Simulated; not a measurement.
**Molecular dynamics, with input and output: CH6GaInO (part 1 of 3)**

CH6GaInO, SMILES [CH3][In]([OH])[GaH2], computed with RKS r2SCAN/def2-SVP.

The geometry comes from this level: PBE0-D4/def2-TZVP. Figures and captions count atoms from 1; the log counts them from 0 in places.

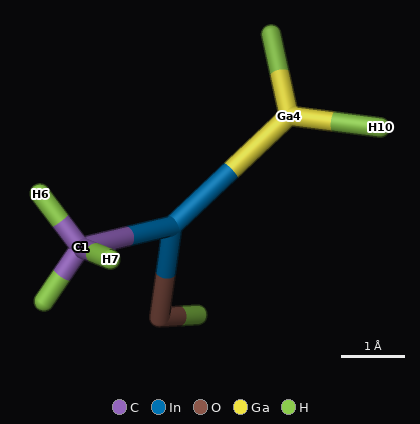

The starting structure (stick view, seen at a tilt; atoms are numbered from 1 in the order of the input). Sticks mark near contacts.

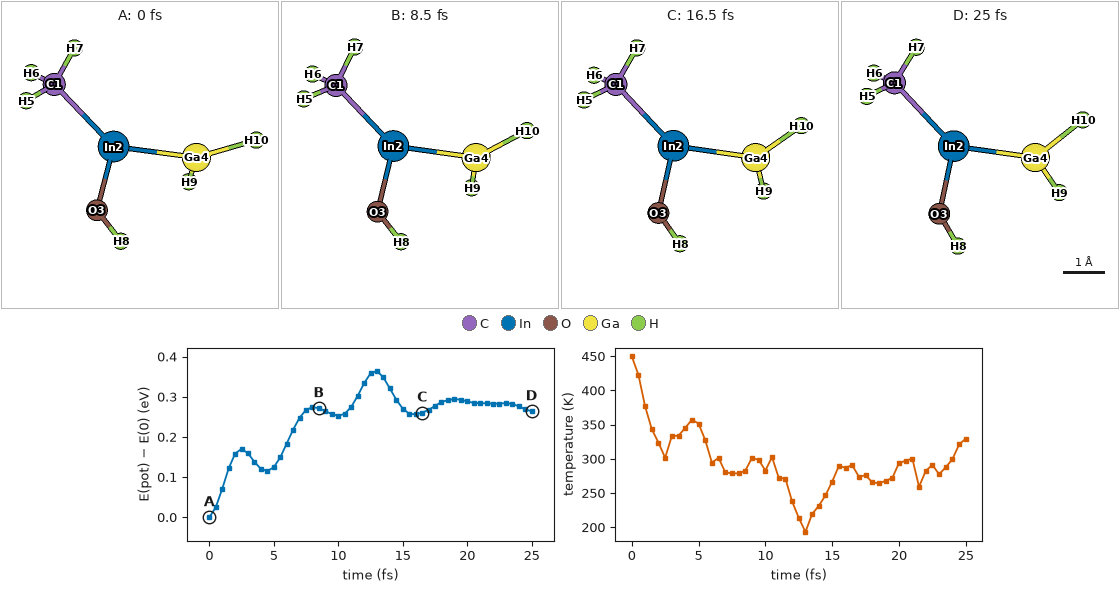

Frames of the molecular dynamics (ball-and-stick, seen at a tilt) above the curves, on which the letters mark them. The trajectory kept here has 51 frames over 25 fs. The temperature starts at 450 K, ranges from 193 to 450 K and averages 273 K over the second half. The potential energy ends 0.264 eV above its first value. After an unweighted best fit of the last frame on the first, the root-mean-square displacement is 0.30 Å, and H9 has moved furthest (0.61 Å).

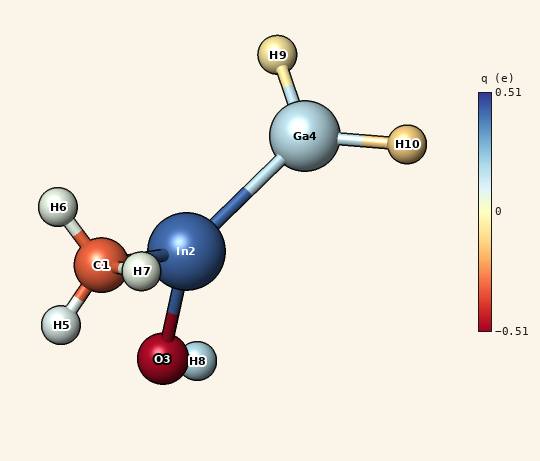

Mulliken charges, as the colour of each atom (ball-and-stick view, seen at a tilt; atoms are numbered from 1 in the order of the input). By element: C −0.32, In +0.42, O −0.49, Ga +0.16 and H −0.12 to +0.18 e.

The input that produced these results follows, with the program's output.

**Input**
```yaml
crystal:
  periodic: [false, false, false]
  atoms:
    - {symbol: C, position_ang: [0.703753, 1.958903, 0.222992]}
    - {symbol: In, position_ang: [-0.124890, -0.022389, 0.227319]}
    - {symbol: O, position_ang: [-1.087637, -0.228204, 1.977081]}
    - {symbol: Ga, position_ang: [-0.165463, -2.079273, -1.397854]}
    - {symbol: H, position_ang: [0.394487, 2.462204, 1.139412]}
    - {symbol: H, position_ang: [0.351560, 2.525416, -0.640569]}
    - {symbol: H, position_ang: [1.793743, 1.917823, 0.183181]}
    - {symbol: H, position_ang: [-1.509219, -1.079042, 2.109928]}
    - {symbol: H, position_ang: [-1.306063, -2.261981, -2.471657]}
    - {symbol: H, position_ang: [0.949738, -3.193466, -1.349833]}
basis:
  gaussian: {orbitals: def2-SVP}
hamiltonian: {xc: {name: r2SCAN}}
md: {timestep: 0.5 fs, n_steps: 50, ensemble: nvt_langevin, temperature: 500, initial_velocities: maxwell_boltzmann, friction: 0.01, seed: 869}
```

Launched with:
```bash
dft run in.yaml --threads 2 --pin off --events-out ev --progress --plain --max-ram 31744MiB --backend cpu
```

**What the program printed**
```
Functional definition: r2SCAN
  name "r2SCAN"
  cite "Furness, Kaplan, Ning, Perdew & Sun, J. Phys. Chem. Lett. 11, 8208 (2020) doi:10.1021/acs.jpclett.0c02405"
  cite "Furness, Kaplan, Ning, Perdew & Sun, J. Phys. Chem. Lett. 11, 9248 (2020) doi:10.1021/acs.jpclett.0c03077"
  parent r2scan
  parameter k0 = 0.174
  parameter k1 = 0.065
  parameter a1 = 4.9479
  exchange = r2scan_x(k0 = k0, k1 = k1, a1 = a1)
  correlation = r2scan_c
1320 factors; their error is unknown
mean field evaluation 1: about -60710.7951 eV, gradient 8.0e1 eV
mean field evaluation 2: about -60551.7974 eV, gradient 2.0e2 eV
mean field evaluation 4: about -60723.7981 eV, gradient 1.4e1 eV
mean field evaluation 8: about -60724.4943 eV, gradient 2.5e-1 eV
mean field evaluation 16: about -60724.4589 eV, gradient 2.6e-4 eV
mean field -60724.45888500 eV, -2231.5827035073 hartree, gradient 7.1e-5 eV, S^2 0.000000; 0 other end points of the search recorded, 0 dependent functions left out
the calculation of the forces begins
reference -60724.45890158 eV, -2231.5827041164 hartree; 36, 36 occupied and 80, 80 virtual orbitals, 1320 factors
md step     0: t =     0.00 fs  T =   450.0 K  F+E_penalty+E_count = -60724.45888500 eV  E_kin = 0.581670 eV  (28 SCF iters)
these checks for a lower state are left out or cut short: starts, cluster_reference, orbital_swaps, neighbouring_geometries, increment
1320 factors; their error is unknown
mean field -60724.43382464 eV, -2231.5817825561 hartree, gradient 1.3e-5 eV, S^2 0.000000; 0 other end points of the search recorded, 0 dependent functions left out
the calculation of the forces begins
reference -60724.43384123 eV, -2231.5817831655 hartree; 36, 36 occupied and 80, 80 virtual orbitals, 1320 factors
md step     1: t =     0.50 fs  T =   423.0 K  F+E_penalty+E_count = -60724.43382464 eV  E_kin = 0.546798 eV  (31 SCF iters)
[... from here on the SCF iterations and repeated set-up lines of each step are left out, up to the last step ...]
md step     2: t =     1.00 fs  T =   376.9 K  F+E_penalty+E_count = -60724.38795371 eV  E_kin = 0.487139 eV  (31 SCF iters)
md step     3: t =     1.50 fs  T =   343.6 K  F+E_penalty+E_count = -60724.33710458 eV  E_kin = 0.444078 eV  (31 SCF iters)
md step     4: t =     2.00 fs  T =   323.7 K  F+E_penalty+E_count = -60724.30021579 eV  E_kin = 0.418455 eV  (31 SCF iters)
md step     5: t =     2.50 fs  T =   301.6 K  F+E_penalty+E_count = -60724.28842857 eV  E_kin = 0.389910 eV  (31 SCF iters)
md step     6: t =     3.00 fs  T =   333.4 K  F+E_penalty+E_count = -60724.29961560 eV  E_kin = 0.431008 eV  (31 SCF iters)
md step     7: t =     3.50 fs  T =   333.9 K  F+E_penalty+E_count = -60724.32099927 eV  E_kin = 0.431569 eV  (31 SCF iters)
md step     8: t =     4.00 fs  T =   345.4 K  F+E_penalty+E_count = -60724.33835483 eV  E_kin = 0.446407 eV  (31 SCF iters)
md step     9: t =     4.50 fs  T =   357.3 K  F+E_penalty+E_count = -60724.34376818 eV  E_kin = 0.461816 eV  (31 SCF iters)
md step    10: t =     5.00 fs  T =   351.6 K  F+E_penalty+E_count = -60724.33421688 eV  E_kin = 0.454537 eV  (31 SCF iters)
md step    11: t =     5.50 fs  T =   327.5 K  F+E_penalty+E_count = -60724.30965556 eV  E_kin = 0.423296 eV  (31 SCF iters)
md step    12: t =     6.00 fs  T =   294.6 K  F+E_penalty+E_count = -60724.27522707 eV  E_kin = 0.380736 eV  (31 SCF iters)
md step    13: t =     6.50 fs  T =   301.6 K  F+E_penalty+E_count = -60724.24039532 eV  E_kin = 0.389842 eV  (31 SCF iters)
md step    14: t =     7.00 fs  T =   280.3 K  F+E_penalty+E_count = -60724.21081433 eV  E_kin = 0.362371 eV  (31 SCF iters)
md step    15: t =     7.50 fs  T =   278.7 K  F+E_penalty+E_count = -60724.19138077 eV  E_kin = 0.360287 eV  (31 SCF iters)
md step    16: t =     8.00 fs  T =   278.9 K  F+E_penalty+E_count = -60724.18456745 eV  E_kin = 0.360491 eV  (31 SCF iters)
md step    17: t =     8.50 fs  T =   282.8 K  F+E_penalty+E_count = -60724.18728801 eV  E_kin = 0.365556 eV  (31 SCF iters)
md step    18: t =     9.00 fs  T =   301.5 K  F+E_penalty+E_count = -60724.19447871 eV  E_kin = 0.389703 eV  (30 SCF iters)
md step    19: t =     9.50 fs  T =   298.6 K  F+E_penalty+E_count = -60724.20204509 eV  E_kin = 0.385943 eV  (31 SCF iters)
md step    20: t =    10.00 fs  T =   283.0 K  F+E_penalty+E_count = -60724.20603004 eV  E_kin = 0.365782 eV  (31 SCF iters)
md step    21: t =    10.50 fs  T =   302.6 K  F+E_penalty+E_count = -60724.20114167 eV  E_kin = 0.391107 eV  (31 SCF iters)
md step    22: t =    11.00 fs  T =   272.3 K  F+E_penalty+E_count = -60724.18410544 eV  E_kin = 0.352039 eV  (31 SCF iters)
md step    23: t =    11.50 fs  T =   271.3 K  F+E_penalty+E_count = -60724.15676951 eV  E_kin = 0.350638 eV  (31 SCF iters)
md step    24: t =    12.00 fs  T =   237.9 K  F+E_penalty+E_count = -60724.12529848 eV  E_kin = 0.307479 eV  (31 SCF iters)
md step    25: t =    12.50 fs  T =   213.8 K  F+E_penalty+E_count = -60724.10048651 eV  E_kin = 0.276352 eV  (31 SCF iters)
md step    26: t =    13.00 fs  T =   193.2 K  F+E_penalty+E_count = -60724.09438333 eV  E_kin = 0.249741 eV  (31 SCF iters)
md step    27: t =    13.50 fs  T =   219.4 K  F+E_penalty+E_count = -60724.11059919 eV  E_kin = 0.283593 eV  (31 SCF iters)
md step    28: t =    14.00 fs  T =   231.5 K  F+E_penalty+E_count = -60724.13811349 eV  E_kin = 0.299182 eV  (31 SCF iters)
md step    29: t =    14.50 fs  T =   246.7 K  F+E_penalty+E_count = -60724.16593965 eV  E_kin = 0.318896 eV  (31 SCF iters)
md step    30: t =    15.00 fs  T =   266.8 K  F+E_penalty+E_count = -60724.18830977 eV  E_kin = 0.344841 eV  (31 SCF iters)
md step    31: t =    15.50 fs  T =   289.5 K  F+E_penalty+E_count = -60724.20081979 eV  E_kin = 0.374270 eV  (31 SCF iters)
md step    32: t =    16.00 fs  T =   287.2 K  F+E_penalty+E_count = -60724.20267205 eV  E_kin = 0.371258 eV  (31 SCF iters)
md step    33: t =    16.50 fs  T =   290.7 K  F+E_penalty+E_count = -60724.19827239 eV  E_kin = 0.375791 eV  (31 SCF iters)
md step    34: t =    17.00 fs  T =   274.0 K  F+E_penalty+E_count = -60724.19154587 eV  E_kin = 0.354162 eV  (31 SCF iters)
md step    35: t =    17.50 fs  T =   276.0 K  F+E_penalty+E_count = -60724.18155678 eV  E_kin = 0.356816 eV  (31 SCF iters)
md step    36: t =    18.00 fs  T =   265.8 K  F+E_penalty+E_count = -60724.17179927 eV  E_kin = 0.343576 eV  (31 SCF iters)
md step    37: t =    18.50 fs  T =   264.3 K  F+E_penalty+E_count = -60724.16712445 eV  E_kin = 0.341633 eV  (31 SCF iters)
md step    38: t =    19.00 fs  T =   267.9 K  F+E_penalty+E_count = -60724.16451931 eV  E_kin = 0.346327 eV  (30 SCF iters)
md step    39: t =    19.50 fs  T =   272.1 K  F+E_penalty+E_count = -60724.16588679 eV  E_kin = 0.351734 eV  (31 SCF iters)
md step    40: t =    20.00 fs  T =   293.9 K  F+E_penalty+E_count = -60724.17043692 eV  E_kin = 0.379936 eV  (31 SCF iters)
md step    41: t =    20.50 fs  T =   297.3 K  F+E_penalty+E_count = -60724.17378170 eV  E_kin = 0.384265 eV  (31 SCF iters)
md step    42: t =    21.00 fs  T =   300.3 K  F+E_penalty+E_count = -60724.17478190 eV  E_kin = 0.388232 eV  (31 SCF iters)
md step    43: t =    21.50 fs  T =   259.3 K  F+E_penalty+E_count = -60724.17497630 eV  E_kin = 0.335127 eV  (31 SCF iters)
md step    44: t =    22.00 fs  T =   282.3 K  F+E_penalty+E_count = -60724.17586733 eV  E_kin = 0.364869 eV  (31 SCF iters)
md step    45: t =    22.50 fs  T =   291.3 K  F+E_penalty+E_count = -60724.17569628 eV  E_kin = 0.376545 eV  (31 SCF iters)
md step    46: t =    23.00 fs  T =   277.5 K  F+E_penalty+E_count = -60724.17459673 eV  E_kin = 0.358656 eV  (31 SCF iters)
md step    47: t =    23.50 fs  T =   287.8 K  F+E_penalty+E_count = -60724.17648393 eV  E_kin = 0.371959 eV  (31 SCF iters)
md step    48: t =    24.00 fs  T =   299.6 K  F+E_penalty+E_count = -60724.18246163 eV  E_kin = 0.387240 eV  (31 SCF iters)
md step    49: t =    24.50 fs  T =   321.1 K  F+E_penalty+E_count = -60724.19008470 eV  E_kin = 0.415013 eV  (31 SCF iters)
these checks for a lower state are left out or cut short: starts, cluster_reference, orbital_swaps, neighbouring_geometries, increment
1320 factors; their error is unknown
mean field -60724.19496213 eV, -2231.5730045205 hartree, gradient 1.5e-5 eV, S^2 0.000000; 0 other end points of the search recorded, 0 dependent functions left out
the calculation of the forces begins
reference -60724.19497854 eV, -2231.5730051235 hartree; 36, 36 occupied and 80, 80 virtual orbitals, 1320 factors
1320 factors; their error is unknown
mean field evaluation 416: about -60723.9247 eV, gradient 8.4e0 eV
mean field -60724.19496213 eV, -2231.5730045205 hartree, gradient 1.5e-5 eV, S^2 0.000000; 1 other end points of the search recorded, 0 dependent functions left out
the calculation of the forces begins
reference -60724.19497854 eV, -2231.5730051235 hartree; 36, 36 occupied and 80, 80 virtual orbitals, 1320 factors
md step    50: t =    25.00 fs  T =   329.7 K  F+E_penalty+E_count = -60724.19496213 eV  E_kin = 0.426143 eV  (30 SCF iters)
Total energy: -60724.19497854 eV, -2231.5730051235 hartree
Atom 0 at     0.783125     1.965671     0.231868 Å, force    -0.333032    -0.710273    -0.524198 eV/Å
Atom 1 at    -0.142690    -0.008195     0.195845 Å, force    -0.942183     0.378848     1.309172 eV/Å
Atom 2 at    -1.227289    -0.232236     2.007265 Å, force     0.506410    -0.024377    -1.136955 eV/Å
Atom 3 at    -0.153706    -2.069976    -1.323465 Å, force     0.198359    -0.960839    -0.364257 eV/Å
Atom 4 at     0.512815     2.515132     1.123431 Å, force    -0.428417     0.313960     0.377125 eV/Å
Atom 5 at     0.448502     2.445095    -0.703125 Å, force     0.125663     0.228505     0.224170 eV/Å
Atom 6 at     1.859558     1.847607     0.229339 Å, force     0.628543    -0.026110    -0.196853 eV/Å
Atom 7 at    -1.839135    -0.985303     1.937655 Å, force     0.190155     0.167020     0.058013 eV/Å
Atom 8 at    -1.089169    -3.037281    -2.219703 Å, force     0.155981     0.614141     0.334239 eV/Å
Atom 9 at     1.298967    -2.721918    -1.160020 Å, force    -0.101478     0.019124    -0.080456 eV/Å
Dipole moment:     0.043090     0.005174    -0.431633 e Å
```

**Trajectory as extended XYZ (Å, eV, eV/Å), 51 frames, from step=0 to step=50**
```
10
Properties=species:S:1:pos:R:3:forces:R:3 step=0 time_fs=0.0 energy=-60724.45889 temperature=450.0
C     0.7038    1.9589    0.2230   -0.0373  -0.0993  -0.0083
In   -0.1249   -0.0224    0.2273    0.0654  -0.2283  -0.3165
O    -1.0876   -0.2282    1.9771    0.0169   0.3318   0.2379
Ga   -0.1655   -2.0793   -1.3979    0.0186   0.0230  -0.0189
H     0.3945    2.4622    1.1394   -0.1006   0.1387   0.2788
H     0.3516    2.5254   -0.6406   -0.1073   0.1677  -0.2495
H     1.7937    1.9178    0.1832    0.3171  -0.0153  -0.0068
H    -1.5092   -1.0790    2.1099   -0.1686  -0.3224   0.0716
H    -1.3061   -2.2620   -2.4717    0.0385  -0.0147   0.0258
H     0.9497   -3.1935   -1.3498   -0.0427   0.0188  -0.0141
10
Properties=species:S:1:pos:R:3:forces:R:3 step=1 time_fs=0.5 energy=-60724.43383 temperature=423.0
C     0.7023    1.9560    0.2226    0.4817  -0.6079  -0.4170
In   -0.1249   -0.0220    0.2262    0.0193  -0.2484  -0.2730
O    -1.0901   -0.2286    1.9781    0.1050   0.4533   0.1721
Ga   -0.1649   -2.0794   -1.3963   -0.1674   0.1504  -0.0688
H     0.4091    2.4536    1.1207   -0.3721   0.5237   0.9971
H     0.3550    2.5153   -0.6350   -0.2240   0.3536  -0.5401
H     1.7957    1.9157    0.1825    0.2043  -0.0370  -0.0308
H    -1.5131   -1.0777    2.0982   -0.2386  -0.4493   0.1012
H    -1.3130   -2.2676   -2.4718    0.1258  -0.0166   0.0940
H     0.9562   -3.1683   -1.3289    0.0660  -0.1219  -0.0348
10
Properties=species:S:1:pos:R:3:forces:R:3 step=2 time_fs=1.0 energy=-60724.38795 temperature=376.9
C     0.7012    1.9528    0.2228    0.9436  -1.0790  -0.9121
In   -0.1249   -0.0216    0.2251   -0.0250  -0.2707  -0.2275
O    -1.0924   -0.2288    1.9791    0.1545   0.4991   0.1214
Ga   -0.1642   -2.0794   -1.3948   -0.3448   0.2676  -0.1195
H     0.4232    2.4459    1.1042   -0.6318   0.9213   1.7219
H     0.3570    2.5058   -0.6312   -0.3103   0.4924  -0.7540
H     1.7977    1.9140    0.1811    0.1065  -0.0589  -0.0538
H    -1.5163   -1.0780    2.0871   -0.2715  -0.5008   0.1172
H    -1.3198   -2.2723   -2.4720    0.2100  -0.0193   0.1583
H     0.9631   -3.1441   -1.3088    0.1689  -0.2515  -0.0519
10
Properties=species:S:1:pos:R:3:forces:R:3 step=3 time_fs=1.5 energy=-60724.33710 temperature=343.6
C     0.7005    1.9492    0.2232    1.2920  -1.4254  -1.3879
In   -0.1248   -0.0210    0.2240   -0.0699  -0.2972  -0.1815
O    -1.0947   -0.2289    1.9800    0.1666   0.4751   0.0844
Ga   -0.1635   -2.0794   -1.3932   -0.4973   0.3770  -0.1567
H     0.4366    2.4416    1.0915   -0.8377   1.2598   2.3211
H     0.3588    2.4977   -0.6301   -0.3601   0.5684  -0.8679
H     1.7995    1.9123    0.1791    0.0340  -0.0817  -0.0729
H    -1.5199   -1.0793    2.0773   -0.2683  -0.4816   0.1218
H    -1.3256   -2.2757   -2.4708    0.2774  -0.0261   0.2058
H     0.9707   -3.1206   -1.2889    0.2633  -0.3682  -0.0662
10
Properties=species:S:1:pos:R:3:forces:R:3 step=4 time_fs=2.0 energy=-60724.30022 temperature=323.7
C     0.7000    1.9454    0.2232    1.4713  -1.5611  -1.6744
In   -0.1248   -0.0203    0.2229   -0.1200  -0.3277  -0.1328
O    -1.0972   -0.2292    1.9810    0.1611   0.4139   0.0485
Ga   -0.1630   -2.0794   -1.3918   -0.6339   0.4781  -0.1862
H     0.4477    2.4417    1.0837   -0.9485   1.4495   2.6396
H     0.3607    2.4919   -0.6313   -0.3770   0.5860  -0.8929
H     1.8002    1.9113    0.1771    0.0053  -0.1062  -0.0893
H    -1.5241   -1.0812    2.0676   -0.2450  -0.4238   0.1217
H    -1.3309   -2.2792   -2.4689    0.3353  -0.0344   0.2439
H     0.9785   -3.0977   -1.2686    0.3514  -0.4744  -0.0781
10
Properties=species:S:1:pos:R:3:forces:R:3 step=5 time_fs=2.5 energy=-60724.28843 temperature=301.6
C     0.6998    1.9413    0.2230    1.4538  -1.4397  -1.6952
In   -0.1247   -0.0194    0.2217   -0.1734  -0.3635  -0.0873
O    -1.0996   -0.2293    1.9821    0.1451   0.3318   0.0132
Ga   -0.1626   -2.0796   -1.3905   -0.7627   0.5660  -0.2177
H     0.4547    2.4454    1.0818   -0.9519   1.4401   2.6093
H     0.3617    2.4889   -0.6339   -0.3582   0.5467  -0.8334
H     1.7996    1.9109    0.1762    0.0325  -0.1281  -0.1052
H    -1.5273   -1.0838    2.0586   -0.2107  -0.3446   0.1208
H    -1.3365   -2.2838   -2.4673    0.3956  -0.0412   0.2838
H     0.9870   -3.0752   -1.2485    0.4298  -0.5675  -0.0883
10
Properties=species:S:1:pos:R:3:forces:R:3 step=6 time_fs=3.0 energy=-60724.29962 temperature=333.4
C     0.7001    1.9372    0.2227    1.2560  -1.0787  -1.5100
In   -0.1246   -0.0183    0.2206   -0.2272  -0.4037  -0.0448
O    -1.1021   -0.2293    1.9829    0.1182   0.2317  -0.0189
Ga   -0.1621   -2.0800   -1.3893   -0.8697   0.6355  -0.2423
H     0.4580    2.4521    1.0856   -0.8706   1.2513   2.2730
H     0.3612    2.4878   -0.6387   -0.2938   0.4433  -0.6690
H     1.7979    1.9110    0.1770    0.1101  -0.1446  -0.1245
H    -1.5309   -1.0864    2.0509   -0.1653  -0.2452   0.1174
H    -1.3426   -2.2889   -2.4644    0.4529  -0.0492   0.3184
H     0.9972   -3.0530   -1.2285    0.4893  -0.6405  -0.0993
```

Timing: the run behind this (10 atoms in its input) took 2.6 min (wall time) on 2 threads of AMD EPYC 7R13. The host was shared with other jobs. The program was a development build.
